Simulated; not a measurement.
**NbPO5 (P4/nmm):H_i (+1), local modes and isotope shifts**

Which modes are local to H_i in NbPO5 (P4/nmm), and how do they shift with mass?

Calculated with an electronic-structure code; plane-wave PAW DFT, PBEsol; finite-displacement force constants among the atoms nearest to a defect, the others at rest.

### Step 1. The structure

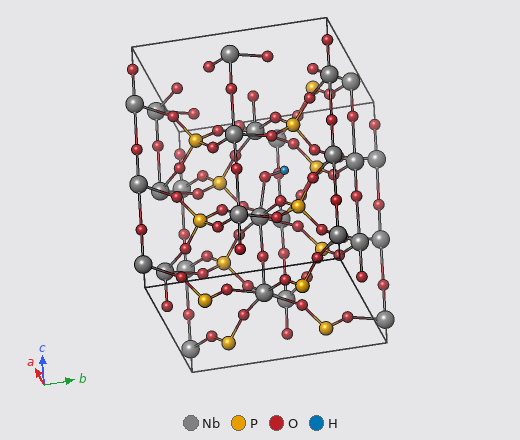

The starting structure, seen from a free direction (niobium grey, phosphorus orange, oxygen red, hydrogen blue). Some periodic images of atoms are drawn too.

The cell holds 85 atoms: 12 Nb, 12 P, 60 O and 1 H. Cell: a = 9.119 Å, b = 9.119 Å, c = 12.219 Å, α = 90.0°, β = 90.0°, γ = 90.0°. It derives from NbPO5 (space group P4/nmm). Nearest the centre at fractional (0.250, 0.250, 0.329): O41 at 0.90 Å, Nb3 at 1.10 Å, H85 at 1.60 Å, O11 at 2.27 Å, O19 at 2.27 Å, O9 at 2.28 Å, O17 at 2.29 Å, O13 at 3.13 Å. The cell carries charge +1.

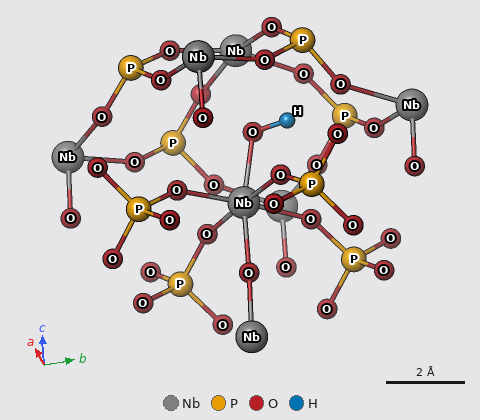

The atoms within 5 Å of the centre.

The cell's shortest repeat is 9.1 Å.

### Step 2. Vibrational modes, charge +1

Displacing only the atoms next to the defect is far cheaper than the whole cell and serves for modes that stay there; each atom costs up to six self-consistent solves.

The 6 atoms nearest to the defect's light atom are displaced in turn, the others stay at rest.

File phon.qp1/input.yaml:

```yaml
crystal:
  lattice:
    - [6.44834444, 6.44834444, 0.0]
    - [-6.44834444, 6.44834444, 0.0]
    - [0.0, 0.0, 12.21911738]
  atoms:
    - { symbol: Nb, position: [0.249542352, 0.74831099041, 0.07224867142] }
    - { symbol: Nb, position: [0.7493189268, 0.2486338998, 0.07269307379] }
    - { symbol: Nb, position: [0.24872127245, 0.24569304685, 0.23953982495] }
[... 1 atom line left out ...]
    - { symbol: P, position: [-0.00201534405, -0.00402402279, 0.16630296842] }
    - { symbol: P, position: [0.5010871681, 0.49955551694, 0.1628657791] }
    - { symbol: P, position: [-0.00256810149, 0.49966087977, 0.16296269098] }
    - { symbol: P, position: [0.5006871753, -0.00381393327, 0.16581906143] }
    - { symbol: O, position: [0.40877342803, 0.39142979955, 0.23111358537] }
[... 1 atom line left out ...]
    - { symbol: O, position: [0.09145505866, 0.10192745818, 0.23835824825] }
[... 1 atom line left out ...]
    - { symbol: O, position: [0.25001893555, 0.25046590964, 0.07330555799] }
[... 3 atom lines left out ...]
    - { symbol: O, position: [0.10390781088, 0.40609163617, 0.23177624499] }
[... 1 atom line left out ...]
    - { symbol: O, position: [0.39233873981, 0.08693442954, 0.23715417193] }
[... 1 atom line left out ...]
    - { symbol: O, position: [0.10490923214, 0.90884632573, 0.09491326699] }
[... 1 atom line left out ...]
    - { symbol: O, position: [0.40923759546, 0.89375046968, 0.09367898352] }
    - { symbol: O, position: [0.90766227012, 0.39545473258, 0.09075140832] }
[... 1 atom line left out ...]
    - { symbol: O, position: [0.58903579385, 0.10377036098, 0.09566749248] }
    - { symbol: O, position: [0.39605811231, 0.59025850024, 0.09185380316] }
    - { symbol: O, position: [0.89581684219, 0.08960318307, 0.09570932255] }
[... 2 atom lines left out ...]
    - { symbol: Nb, position: [0.24982854509, 0.24701103282, 0.59663298311] }
[... 1 atom line left out ...]
    - { symbol: P, position: [-0.00054278487, -0.00273077368, 0.49835390467] }
    - { symbol: P, position: [0.4997272156, 0.49520514202, 0.50297513017] }
    - { symbol: P, position: [-0.00095162952, 0.4962176585, 0.50129067159] }
    - { symbol: P, position: [0.50017971359, -0.0039248619, 0.49875079987] }
    - { symbol: O, position: [0.41255435056, 0.38940617536, 0.57729504024] }
[... 1 atom line left out ...]
    - { symbol: O, position: [0.09160810736, 0.10511863704, 0.56706811717] }
[... 1 atom line left out ...]
    - { symbol: O, position: [0.25700876431, 0.2851834166, 0.39761984598] }
[... 3 atom lines left out ...]
    - { symbol: O, position: [0.10616744797, 0.40763553654, 0.57359507309] }
[... 1 atom line left out ...]
    - { symbol: O, position: [0.39105273627, 0.08767761505, 0.5667920854] }
[... 1 atom line left out ...]
    - { symbol: O, position: [0.10503634345, 0.90642630612, 0.42708834773] }
    - { symbol: O, position: [0.6048058932, 0.40611709329, 0.43081912575] }
    - { symbol: O, position: [0.41235836552, 0.88642729644, 0.42853778301] }
    - { symbol: O, position: [0.91039155416, 0.38999307044, 0.42980310649] }
    - { symbol: O, position: [0.08934975633, 0.59960971546, 0.42802330652] }
    - { symbol: O, position: [0.58890160826, 0.10056214604, 0.42577415897] }
    - { symbol: O, position: [0.38641435781, 0.57326490622, 0.42902954162] }
    - { symbol: O, position: [0.89449467242, 0.08584137668, 0.42585027402] }
[... 28 atom lines left out ...]
    - { symbol: H, position: [0.28169065208, 0.39111625934, 0.40356694863] }
  host:
    repeats: [1, 1, 3]
    atoms:
      - { symbol: Nb, position: [0.25, 0.75, 0.22141388] }
      - { symbol: Nb, position: [0.75, 0.25, 0.22141388] }
      # ... 26 more atoms of the perfect host
total_charge: 1
basis:
  ecutwfc: 420
  xc_grid: 2
hamiltonian:
  xc: pbesol
kpoints:
  mp_grid: { grid: [1, 1, 1] }
scf:
  occupations: { method: fermi_dirac, width: 0.01 }
  max_iter: 80
output: {}
checkpoint:
  read: "../qp1.relax_smeared.run"
  write: "../phon.qp1.run"
  compress: false
  write_wavefunctions: false
  write_every: 100000
phonons:
  supercell: [1, 1, 1]
  displaced_sites: [2, 8, 36, 40, 54, 84]
```

On the command line:

```console
$ dft run input.yaml --threads 4 --pin off --max-ram 7536MiB --backend cpu --events-out ev --progress --plain --runs-dir out
```

Numbers of over 12 decimals in the logs are rounded to 6 here.

The log of the run:

```text
[... repeated set-up lines and file paths are left out, and long positions are rounded to six places ...]
Engine: dft, x86_64-unknown-linux-gnu
Pseudopotentials: kind: paw
Pseudopotential: Nb, paw, valence charge 13, recommended cutoff 420 eV (normal), Nb.paw
Pseudopotential: P, paw, valence charge 5, recommended cutoff 420 eV (normal), P.paw
Pseudopotential: O, paw, valence charge 6, recommended cutoff 420 eV (normal), O.paw
Pseudopotential: H, paw, valence charge 1, recommended cutoff 420 eV (normal), H.paw
Functional definition: PBEsol
  exchange = pbesol_x
  correlation = pbesol_c
Crystal: 85 atoms, lattice volume = 1016.170 Å³
Basis set: ecut = 420 eV, 19877 PW (Γ), exchange–correlation on 128×128×180 points (8 copies of the dense FFT grid, shifted against one another)
Bands: 373, of which v1, the nominal top of the filled ones, is band 288 counted from 1 (287 counted from 0)
Symmetry: 1 space group operations
k-points: 1
Non-local potential: Nb, projectors of the file, l = 0: 3, l = 1: 2, l = 2: 2, l = 3: 1
Non-local potential: P, projectors of the file, l = 0: 2, l = 1: 2, l = 2: 2
Non-local potential: O, projectors of the file, l = 0: 2, l = 1: 2, l = 2: 1
Non-local potential: H, projectors of the file, l = 0: 2, l = 1: 1
PAW form: soft (Blöchl's): semilocal exchange-correlation on the pseudo side does not see the compensation charge
PAW frozen core: Nb, regenerated for the run's functional, and the local potential with it (the file was generated under x = pbe(κ = 0.804, μ = 0.219515), c = pbe(β = 0.066725))
PAW frozen core: P, regenerated for the run's functional, and the local potential with it (the file was generated under x = pbe(κ = 0.804, μ = 0.219515), c = pbe(β = 0.066725))
PAW frozen core: O, regenerated for the run's functional, and the local potential with it (the file was generated under x = pbe(κ = 0.804, μ = 0.219515), c = pbe(β = 0.066725))
PAW one-centre angular grid: Nb, 590 points (default); XC on 64 Gauss nodes
PAW one-centre angular grid: P, 110 points (default); XC on 64 Gauss nodes
PAW one-centre angular grid: O, 110 points (default); XC on 64 Gauss nodes
PAW one-centre angular grid: H, 110 points (default); XC on 64 Gauss nodes
Initial density: read from a saved state, or passed on in memory by an earlier SCF of this step, an earlier step, the calling program or the single point that the run made first
Initial wavefunctions: those read from a saved state, or passed on in memory by an earlier step or the calling program
Functional: x = pbesol(κ = 0.804, μ = 0.123457), c = pbesol(β = 0.046)
iter 1 solved again at ethr=5.93e-12 eV; its pass at ethr=3.10e-3 eV (dr2=3.41e-8 eV) is discarded
SCF iter   1: F=—  HF=-96558.677069 eV  |F-HF|=—  |Δ(HF+E_count)|=         —  Δρ=1.84e-6  dr2=3.41e-8  ethr=5.93e-12  ⟨swp⟩=2.0  Hψ=1036  notcnv=0
preconditioner: auto → Resta (q_TF=auto, 2.482 Å⁻¹)  ε∞=4.5  [insulator: Δε(μ)=2.959 eV  Ē_g=13.564 eV  σ=0.010 eV  W_gap=1.00  n_scr=252 (ndim 8)  ℏωp=25.5 eV  f_vac=0.068  D(μ)=0.00/eV (n_scr^D=0)  ε∞_Penn≈4.5]
SCF iter   2: F=—  HF=-96558.677069 eV  |F-HF|=—  |Δ(HF+E_count)|=   7.97e-9  Δρ=1.14e-6  dr2=1.62e-8  ethr=5.92e-12  ⟨swp⟩=1.0  Hψ=373  notcnv=0
SCF iter   3: F=—  HF=-96558.677069 eV  |F-HF|=—  |Δ(HF+E_count)|=   9.98e-9  Δρ=1.23e-6  dr2=1.71e-8  ethr=2.82e-12  ⟨swp⟩=2.0  Hψ=562  notcnv=0
SCF iter   4: F=—  HF=-96558.677069 eV  |F-HF|=—  |Δ(HF+E_count)|=   2.04e-9  Δρ=2.05e-7  dr2=2.30e-10  ethr=2.82e-12  ⟨swp⟩=2.0  Hψ=562  notcnv=0
SCF iter   5: F=—  HF=-96558.677069 eV  |F-HF|=—  |Δ(HF+E_count)|=  2.04e-10  Δρ=1.10e-7  dr2=1.24e-10  ethr=1.00e-12  ⟨swp⟩=5.0  Hψ=1170  notcnv=0
SCF iter   6: F=-96558.677069 eV  HF=-96558.677069 eV  |F-HF|=2.91e-11  |Δ(HF+E_count)|=  2.91e-11  Δρ=4.07e-8  dr2=1.59e-11  ethr=1.00e-12  ⟨swp⟩=3.0  Hψ=1174  notcnv=0
SCF 1 converged in 6 iterations: F = -96558.677069 eV  dr2 = 1.59e-11
[...]
SCF 8 converged in 10 iterations: F = -96558.677017 eV  dr2 = 5.69e-12
[...]
SCF 9 converged in 7 iterations: F = -96558.677025 eV  dr2 = 1.64e-12
[...]
SCF 10 converged in 11 iterations: F = -96558.676974 eV  dr2 = 4.79e-12
[...]
SCF 11 converged in 7 iterations: F = -96558.676963 eV  dr2 = 3.79e-12
[...]
SCF 12 converged in 11 iterations: F = -96558.677014 eV  dr2 = 3.92e-12
[...]
SCF 13 converged in 7 iterations: F = -96558.677013 eV  dr2 = 2.00e-12
[...]
SCF 14 converged in 11 iterations: F = -96558.677033 eV  dr2 = 2.09e-12
[...]
SCF 33 converged in 7 iterations: F = -96558.677049 eV  dr2 = 1.51e-12
[...]
SCF 34 converged in 11 iterations: F = -96558.676947 eV  dr2 = 2.91e-12
[...]
SCF 35 converged in 7 iterations: F = -96558.676960 eV  dr2 = 3.80e-12
[...]
SCF 36 converged in 11 iterations: F = -96558.677008 eV  dr2 = 3.18e-12
[...]
SCF 37 converged in 7 iterations: F = -96558.677014 eV  dr2 = 2.86e-12
SCF converged after 6 iterations
Free energy (F): -96558.677069 eV
Harris-Foulkes:  -96558.677069 eV  (|F-HF|=2.91e-11)
Internal energy: -96558.677069 eV  (E = F + TS)
E sigma→0 (E₀):  -96558.677069 eV
Fermi energy:    7.089824 eV
--- Per-component energies (eV) ---
  E_band       = -3644.269989
  E_kinetic    = 16216.195291
  E_local      = -38612.168488  (includes V_loc(G=0)·N_el)
  E_nonlocal   = 4662.952816
  E_hartree    = 13260.586480
  E_xc         = -7200.291972
  E_vxc        = -8889.154888  (∫ρ·V_xc dr)
  E_paw        = -52006.646789  (= ΣΔE_a)
  E_vpaw       = -3543.414959  (= ΣTr[D̂ρ^β])
  E_aug_tail   = 0.147440  (compensation charges beyond the density's cutoff)
  E_ewald      = -32884.386781
  E_core_change = 4.934934  (= ΣΔE_core)
  E_smearing   = -0.000000  (= −TS)
  E_closure    = 0.000000  (closes the sum)
  E_deformation_potential = 14.302971  (in the stress; not in F)
  Σ components = -96558.677069   (vs F -96558.677069, Δ=0.00e0)
--- Forces (eV/Å), atoms counted from 1 ---
  atom   1  Nb     0.00057885    -0.00061647     0.00013305
  atom   2  Nb    -0.00047430     0.00033804    -0.00031409
  atom   3  Nb     0.00212488     0.00261342     0.00177467
  [... 5 atoms left out ...]
  atom   9  O      0.00160911    -0.00051584    -0.00045842
  [... 1 atom left out ...]
  atom  11  O     -0.00010177    -0.00102209    -0.00201903
  [... 1 atom left out ...]
  atom  13  O     -0.00106767    -0.00056238     0.00067015
  [... 3 atoms left out ...]
  atom  17  O     -0.00060774     0.00060044     0.00008141
  [... 1 atom left out ...]
  atom  19  O     -0.00131595    -0.00044846     0.00046914
  [... 11 atoms left out ...]
  atom  31  Nb     0.00381870    -0.00462859    -0.00085798
  [... 9 atoms left out ...]
  atom  41  O     -0.00162667     0.00239201     0.00006695
  [... 13 atoms left out ...]
  atom  55  O     -0.00331141    -0.00264370    -0.00048010
  [... 29 atoms left out ...]
  atom  85  H      0.00013718     0.00052270    -0.00135487
  max |Σ_I F_I| component: 2.57e-6 eV/Å
--- Band table (eV) ---
  k-point 0: bands = ["-49.5640", "-49.3053", "-49.1208", "-48.9383", [... 365 left out ...] "15.7484", "15.7534", "15.7613", "15.7897"]
--- Phonons: 36 displaced members + reference (amplitude 0.0025 Å, Σ member SCF iterations 320) ---
  symmetry images taken by strict's conditions (phonons.symmetry_images: auto; settled by no image being taken that strict refuses)
  force constants formed among 6 of 85 sites (Nb 2, O 8, O 36, O 40, O 54, H 84); the other 79 at rest. The modes move the named sites alone.
  the frequencies, the zero-point energy and the sums are of the block with the acoustic sum rule laid on its rows. Row sums over every site: 4.3e-4 eV/Å² at the most
  transpose residual: 4.6e-4 eV/Å²
  largest component of a force at the reference: 3.3e-3 eV/Å on a named site, 5.4e-3 eV/Å on a site at rest
  frequencies among the named sites at Γ of the cell (cm⁻¹): 214.64 223.41 255.66 268.49 283.60 295.50 331.15 343.58 375.46 397.20 410.33 575.11 597.89 839.20 911.70 939.18 1028.90 3313.96
  unstable modes among the named sites: 0
  frequencies as built, with no sum rule (cm⁻¹): 214.65 223.40 255.66 268.49 283.60 295.50 331.15 343.58 375.47 397.21 410.33 575.11 597.88 839.20 911.70 939.18 1028.90 3313.96
  zero-point energy: 0.719416 eV/cell   skipped modes (ω ≤ 0): 0
  not written: the harmonic force-constant file, the file of eigenvectors (these modes' are written with the force constants), the density of states and the dispersion, which are of every site
```

It took 2.9 min on 4 threads of Intel Xeon 6975P-C (Granite Rapids), shared host; peak memory 1.5 GiB; 11 min of CPU time.

In the SCF lines HF is the Harris–Foulkes energy and dr2 the Hartree energy of the density residual, in eV; the loop may stop once dr2 is under the threshold and the program's other checks hold. Hψ counts applications of the Hamiltonian.

Frequencies (cm⁻¹): 215, 223, 256, 268, 284, 296, 331, 344, 375, 397, 410, 575, 598, 839, 912, 939, 1029, 3314.

The highest modes, neighbours within 0.3 cm⁻¹ together, with the atoms that hold the largest share of the mass-weighted motion:

| mode (cm⁻¹) | modes | mostly on | share |
| --- | --- | --- | --- |
| 3314 | 1 | H85 | 0.94 |
| 1029 | 1 | H85 | 0.95 |
| 939 | 1 | 2 O atoms | 0.98 |
| 912 | 1 | O9 | 0.98 |
| 839 | 1 | 2 O atoms | 0.99 |
| 598 | 1 | H85 | 0.79 |
| 575 | 1 | O41 | 0.76 |
| 410 | 1 | 3 O atoms | 0.97 |
| 397 | 1 | 4 O atoms | 0.90 |
| 375 | 1 | 3 O atoms | 0.95 |
| 344 | 1 | 3 O atoms | 0.88 |
| 331 | 1 | 4 O atoms | 0.89 |

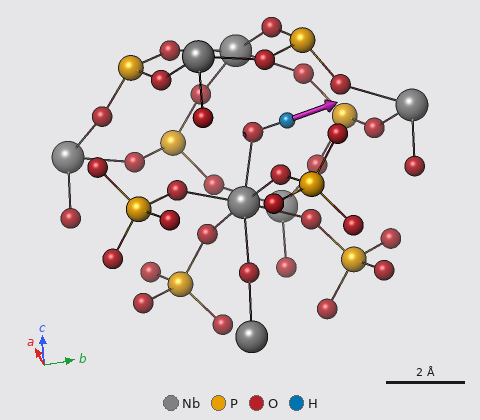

Displacements in the mode at 3314 cm⁻¹; arrows are exaggerated.

The same force constants with one atom's mass changed (harmonic; one of equivalent atoms and modes; a selection: the three modes with most weight on each atom were tried, and rows pass where the shift fits the atom's share). 0.113 u is the muon, whose zero-point motion makes the harmonic value poor.

| atom | mass (u) | new mass (u) | mode (cm⁻¹) | with the new mass (cm⁻¹) | old over new |
| --- | --- | --- | --- | --- | --- |
| H85 | 1.008 | 0.113 | 3314 | 9620 | 0.344 |
| H85 | 1.008 | 0.113 | 1029 | 3027 | 0.340 |
| H85 | 1.008 | 2.014 | 3314 | 2413 | 1.373 |
| H85 | 1.008 | 2.014 | 1029 | 737 | 1.396 |
| H85 | 1.008 | 2.014 | 598 | 462 | 1.293 |
| H85 | 1.008 | 3.016 | 3314 | 2027 | 1.635 |
| H85 | 1.008 | 3.016 | 1029 | 629 | 1.637 |
| O55 | 15.999 | 17.999 | 839 | 808 | 1.038 |
| O41 | 15.999 | 17.999 | 575 | 549 | 1.047 |
| O55 | 15.999 | 17.999 | 376 | 363 | 1.034 |
| O55 | 15.999 | 17.999 | 268 | 260 | 1.033 |
| O41 | 15.999 | 17.999 | 256 | 245 | 1.045 |
| O41 | 15.999 | 17.999 | 223 | 212 | 1.053 |

### Step 3. Summary of results

```yaml
atoms_displaced: 6
highest_modes: 3314, 1029, 939, 912 cm⁻¹
highest_mode_lies_on: H85, share 0.94
```

The highest mode among the displaced atoms lies at 3314 cm⁻¹, with a share of 0.94 on H85. More than 3 % above the host's highest zone-centre mode (1203 cm⁻¹, from a linear-response run of the host's unit cell, which may be at another functional or a lower cutoff, so it is good to some per cent) lie 3314 cm⁻¹ (H85). A mode above the host's spectrum can't spread into the crystal, and holding atoms can only lower the highest mode, so that one is local unless the host has higher modes off the zone centre. In the relaxed cell the nearest neighbours of H85 are O41 at 0.99 Å, O55 at 1.94 Å and O9 at 2.40 Å. Deuterium moves the 3314 cm⁻¹ mode to 2413 cm⁻¹, a ratio of 1.373 against √2 = 1.414 for a hydrogen on a fixed wall. These values are harmonic: anharmonicity lowers a free stretch of hydrogen by some per cent, and for hydrogen in a short hydrogen bond or a bridge it is much larger. Limits: harmonic modes at zero temperature, the far atoms held, one cell of 85 atoms sampled at the zone centre, and PBEsol's own bond lengths, which move frequencies by a few per cent.

[Logs are printed without paths, hosts, clocks, repeated set-up lines and the standing remarks that a program may print on its own settings, such as how far it seeks lower states.]

[Hosts, paths, dates, database ids (printed as entryN), source tags and the programs' standing remarks are cut or masked in the printed files.]

[For some hosts the program warned that the k-mesh of the response run may be too coarse for force constants and the static dielectric constant; such warnings are not shown here.]
